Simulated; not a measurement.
## Run report: K3I2Br, single-point calculation

The run: single-point calculation of K3I2Br (Cm, 6 atoms in the cell). Method and program: DFT PBE, scalar-relativistic, plane waves, PAW, no spin polarisation.

The structure derives from a Materials Project entry. Figures and captions count atoms from 1; the log counts them from 0 in places.

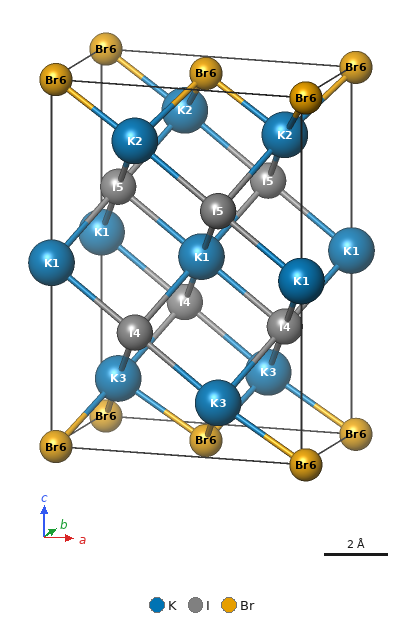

Fig. 1: The structure as given in the input (ball-and-stick view of the cell 2 times as large as that of the calculation, set on its symmetry axes, seen slightly off an axis; atoms are numbered from 1 in the order of the input). Near neighbours in the crystal (not all of them lie inside the picture): K has 6 I at 3.52 Å; K has 3 Br at 3.24 to 3.49 Å and 3 I at 3.53 Å; I has 6 K at 3.52 to 3.53 Å; Br has 6 K at 3.24 to 3.49 Å.

**Input**
```yaml
crystal:
  lattice:
    - [4.8988675029, 0.0, 0.0]
    - [-2.4494337515, 4.2425437073, 0.0]
    - [0.0, 0.0, 12.04285239]
  atoms:
    - { symbol: K, position: [0.0, 0.0, 0.5] }
    - { symbol: K, position: [0.33333333, 0.66666667, 0.15133436] }
    - { symbol: K, position: [0.66666667, 0.33333333, 0.84866564] }
    - { symbol: I, position: [0.33333333, 0.66666667, 0.67382773] }
    - { symbol: I, position: [0.66666667, 0.33333333, 0.32617227] }
    - { symbol: Br, position: [0.0176780736, 0.0353561472, 0.0] }
basis:
  ecutwfc: 420
  fft_grid_basis: typed
kpoints:
  mp_grid: { grid: [6, 6, 2] }
hamiltonian:
  xc: pbe
  pseudopotentials: { kind: paw }
scf:
  occupations: { method: gaussian, width: 0.05 }
output:
  forces: true
  stress: true
  eigenvalues: true
  bader: true
  write_density: true
  volumetric_format: npy
```

Machine: 2 threads of Arm Neoverse N1, 98 GiB of memory available, shared host.

Command:
```bash
dft run input.yaml --threads 2 --pin off --max-ram 4096MiB --backend cpu --events-out ev --progress --plain --runs-dir out
```

**What the program printed**
```
Engine: dft, aarch64-unknown-linux-gnu
Pseudopotentials: kind: paw
Pseudopotential: K, paw, valence charge 9, recommended cutoff 420 eV (normal), K.paw
Pseudopotential: I, paw, valence charge 17, recommended cutoff 420 eV (normal), I.paw
Pseudopotential: Br, paw, valence charge 7, recommended cutoff 420 eV (normal), Br.paw
Functional definition: PBE
  parameter kappa = 0.804
  parameter beta = 0.06672455060314922
  exchange = pbe_x(kappa = kappa, mu = beta*pi^2/3)
  correlation = pbe_c(beta = beta)
Crystal: 6 atoms, lattice volume = 250.295 Å³
Basis set: ecut = 420 eV, 4907 PW (Γ), exchange–correlation on 72×72×162 points (8 copies of the dense FFT grid, shifted against one another)
Bands: 41, of which v1, the nominal top of the filled ones, is band 34 counted from 1 (33 counted from 0)
Symmetry: 2 space group operations
Space group: Cm (ITA 8), of the structure as read, at distance tolerance 6.3e-5 Å
k-points: 26 of 72 (time reversal used)
Non-local potential: K, projectors of the file, l = 0: 3, l = 1: 2, l = 2: 2
Non-local potential: I, projectors of the file, l = 0: 2, l = 1: 2, l = 2: 2, l = 3: 2
Non-local potential: Br, projectors of the file, l = 0: 2, l = 1: 2, l = 2: 2
PAW form: soft (Blöchl's): semilocal exchange-correlation on the pseudo side does not see the compensation charge
PAW one-centre angular grid: K, 110 points (default); XC on 64 Gauss nodes
PAW one-centre angular grid: I, 590 points (default); XC on 64 Gauss nodes
PAW one-centre angular grid: Br, 110 points (default); XC on 64 Gauss nodes
Initial density: superposition of atomic densities (neutral atoms: chi_scale 0, normalization atom), corrected by the library's trained network
Initial wavefunctions: pseudopotential atomic-orbital guess
Functional: x = pbe(κ = 0.804, μ = 0.2195149727645171), c = pbe(β = 0.06672455060314922)
SCF iter   1: F=—  HF=-22431.844494 eV  |F-HF|=—  |Δ(HF+E_count)|=         —  Δρ=3.87e-4  dr2=1.31e-3  ethr=1.77e-3  ⟨swp⟩=15.5  Hψ=6212  notcnv=0
preconditioner: auto → Resta (q_TF=auto, 2.196 Å⁻¹)  ε∞=2.3  [insulator: Δε(μ)=3.816 eV  Ē_g=13.336 eV  σ=0.050 eV  W_gap=1.00  n_scr=50 (ndim 8)  ℏωp=15.2 eV  f_vac=0.116  D(μ)=0.00/eV (n_scr^D=0)  ε∞_Penn≈2.3]
SCF iter   2: F=—  HF=-22431.842549 eV  |F-HF|=—  |Δ(HF+E_count)|=   1.94e-3  Δρ=2.44e-4  dr2=2.49e-4  ethr=1.93e-6  ⟨swp⟩=2.8  Hψ=2432  notcnv=0  defer=22
SCF iter   3: F=—  HF=-22431.842504 eV  |F-HF|=—  |Δ(HF+E_count)|=   4.49e-5  Δρ=8.96e-5  dr2=3.22e-5  ethr=3.66e-7  ⟨swp⟩=2.0  Hψ=1901  notcnv=0  defer=9
automatic band count: iteration 3 solves 40 bands in place of 41: the levels show a gap, and the empty bands left out lie too high to hold charge; the band table lists the bands solved (type scf.n_extra_bands for more)
SCF iter   4: F=—  HF=-22431.842595 eV  |F-HF|=—  |Δ(HF+E_count)|=   9.05e-5  Δρ=2.85e-5  dr2=3.56e-6  ethr=4.74e-8  ⟨swp⟩=2.0  Hψ=1901  notcnv=0  defer=9
SCF iter   5: F=—  HF=-22431.842599 eV  |F-HF|=—  |Δ(HF+E_count)|=   4.58e-6  Δρ=9.97e-6  dr2=2.94e-7  ethr=5.24e-9  ⟨swp⟩=2.0  Hψ=1515  notcnv=0  defer=9
SCF iter   6: F=-22431.842599 eV  HF=-22431.842599 eV  |F-HF|=2.94e-8  |Δ(HF+E_count)|=   4.74e-8  Δρ=2.19e-6  dr2=1.22e-8  ethr=1.47e-10  ⟨swp⟩=11.7  Hψ=5086  notcnv=0
SCF 1 converged in 6 iterations: F = -22431.842599 eV  dr2 = 1.22e-8
  greatest PAW one-centre occupation: 0.999 electrons in one spin orbital (limit 2), on the I atom at site 3 (counted from 0), in its partial waves of l = 2
SCF converged after 6 iterations
Free energy (F): -22431.842599 eV
Harris-Foulkes:  -22431.842599 eV  (|F-HF|=2.94e-8)
Internal energy: -22431.842599 eV  (E = F + TS)
E sigma→0 (E₀):  -22431.842599 eV
Fermi energy:    3.978800 eV
--- Per-component energies (eV) ---
  E_band       = -1182.557473
  E_kinetic    = 1274.280532
  E_local      = -6800.904209  (includes V_loc(G=0)·N_el)
  E_nonlocal   = -71.981281
  E_hartree    = 3103.832683
  E_xc         = -927.411296
  E_vxc        = -857.009564  (∫ρ·V_xc dr)
  E_paw        = -14226.486568  (= ΣΔE_a)
  E_vpaw       = -934.606914  (= ΣTr[D̂ρ^β])
  E_aug_tail   = -0.000037  (compensation charges beyond the density's cutoff)
  E_ewald      = -4783.172425
  E_smearing   = -0.000000  (= −TS)
  E_closure    = 0.000000  (closes the sum)
  Σ components = -22431.842599   (vs F -22431.842599, Δ=0.00e0)
--- Forces (eV/Å), atoms counted from 1 ---
  atom   1  K     -0.00000000     0.00005072    -0.00002076
  atom   2  K     -0.00000000     0.08786621     0.03117235
  atom   3  K     -0.00000000     0.06051865    -0.02745786
  atom   4  I     -0.00000000     0.00737806     0.01397602
  atom   5  I     -0.00000000     0.00694314    -0.01406835
  atom   6  Br     0.00000000    -0.16275586    -0.00359983
  max |Σ_I F_I| component: 1.57e-6 eV/Å
--- Stress (GPa, compression-positive) ---
        0.482110      -0.000000      -0.000000
       -0.000000       0.506804       0.030737
       -0.000000       0.030737       0.500008
  P = ⅓ Tr σ = 0.4963 GPa (4.963 kbar)
--- Band table (eV; the first three rows and the last of 26) ---
  k-point 0: bands = ["-40.6724", "-40.6723", "-40.6723", "-40.6722", "-40.6717", "-40.6716", "-40.6655", "-40.6654", "-40.6652", "-40.6652", "-26.4771", "-26.4740", "-26.4050", "-10.9129", "-10.0448", "-9.9659", "-9.9638", "-9.9606", "-9.9560", "-9.9288", "-9.8977", "-9.8977", "-9.8958", "-8.3718", "-8.2316", "0.6856", "0.9565", "1.1322", "1.1363", "1.8560", "1.8851", "1.8912", "2.0583", "2.0585", "5.8987", "7.4506", "7.4796", "8.6082", "8.7074", "8.7084"]
  k-point 1: bands = ["-40.6724", "-40.6723", "-40.6723", "-40.6722", "-40.6717", "-40.6716", "-40.6655", "-40.6654", "-40.6652", "-40.6652", "-26.4771", "-26.4740", "-26.4050", "-10.9130", "-10.0077", "-10.0023", "-9.9647", "-9.9638", "-9.9560", "-9.9554", "-9.8977", "-9.8977", "-9.8652", "-8.3750", "-8.2288", "0.5459", "1.1304", "1.1341", "1.3439", "1.5739", "1.9055", "1.9056", "2.0390", "2.0397", "6.4281", "6.6777", "7.6851", "8.2992", "8.9202", "8.9811"]
  k-point 2: bands = ["-40.6724", "-40.6723", "-40.6723", "-40.6722", "-40.6716", "-40.6716", "-40.6655", "-40.6654", "-40.6652", "-40.6652", "-26.4764", "-26.4737", "-26.4045", "-10.9098", "-10.0376", "-10.0060", "-9.9699", "-9.9683", "-9.9570", "-9.9270", "-9.9186", "-9.9004", "-9.8540", "-8.3310", "-8.2341", "0.7360", "0.8596", "1.1119", "1.1941", "1.6797", "1.7154", "1.8092", "1.8458", "1.9833", "6.4442", "7.7048", "7.8853", "8.3558", "8.5240", "8.6569"]
  k-point 25: bands = ["-40.6724", "-40.6723", "-40.6723", "-40.6723", "-40.6716", "-40.6716", "-40.6655", "-40.6654", "-40.6652", "-40.6652", "-26.4743", "-26.4732", "-26.4032", "-10.9055", "-10.0398", "-10.0115", "-9.9982", "-9.9748", "-9.9694", "-9.9615", "-9.9211", "-9.9072", "-9.8324", "-8.2439", "-8.2052", "0.6004", "0.8683", "0.9578", "1.1604", "1.1895", "1.5185", "1.5845", "1.6349", "1.6432", "7.7387", "7.8293", "8.0607", "8.3431", "8.8466", "9.0762"]
--- Bader charges: 6 sites ---
  site symbol  charge [e]  shift [e]
     0      K      0.8123     0.0000
     1      K      0.8238     0.0000
     2      K      0.8238     0.0000
     3      I     -0.8109     0.0000
     4      I     -0.8109     0.0000
     5     Br     -0.8380     0.0000
  estimated error of the sums over rays = 3.0e-4 e
```

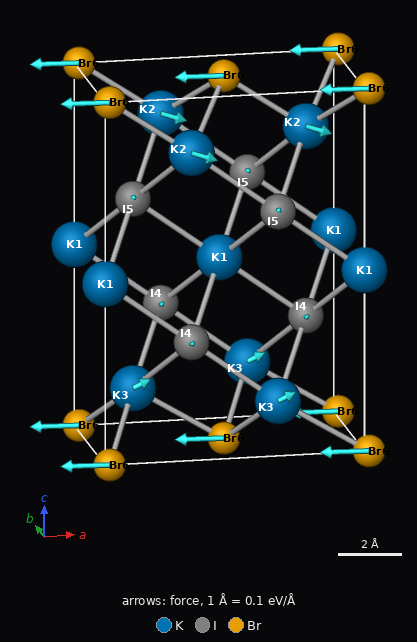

Fig. 2: Forces on the atoms as teal arrows (ball-and-stick view of the cell 2 times as large as that of the calculation, set on its symmetry axes, seen slightly off an axis; atoms are numbered from 1 in the order of the input). The largest act on Br6 (0.16 eV/Å); K2 (0.09 eV/Å); K3 (0.07 eV/Å). The geometry is not a stationary point of this energy.

**Summary**

```tsv
quantity	value
outcome	converged
space group (tolerance 0.01 Å)	Cm (8)
electrons treated	68
free energy	−22431.8426 eV
Fermi energy	3.979 eV
gap on the k-point mesh	3.84 eV
pressure	0.50 GPa
largest force (length of the vector)	0.163 eV/Å
wall time	34 s (CPU time 67 s)
peak memory	0.53 GiB
```
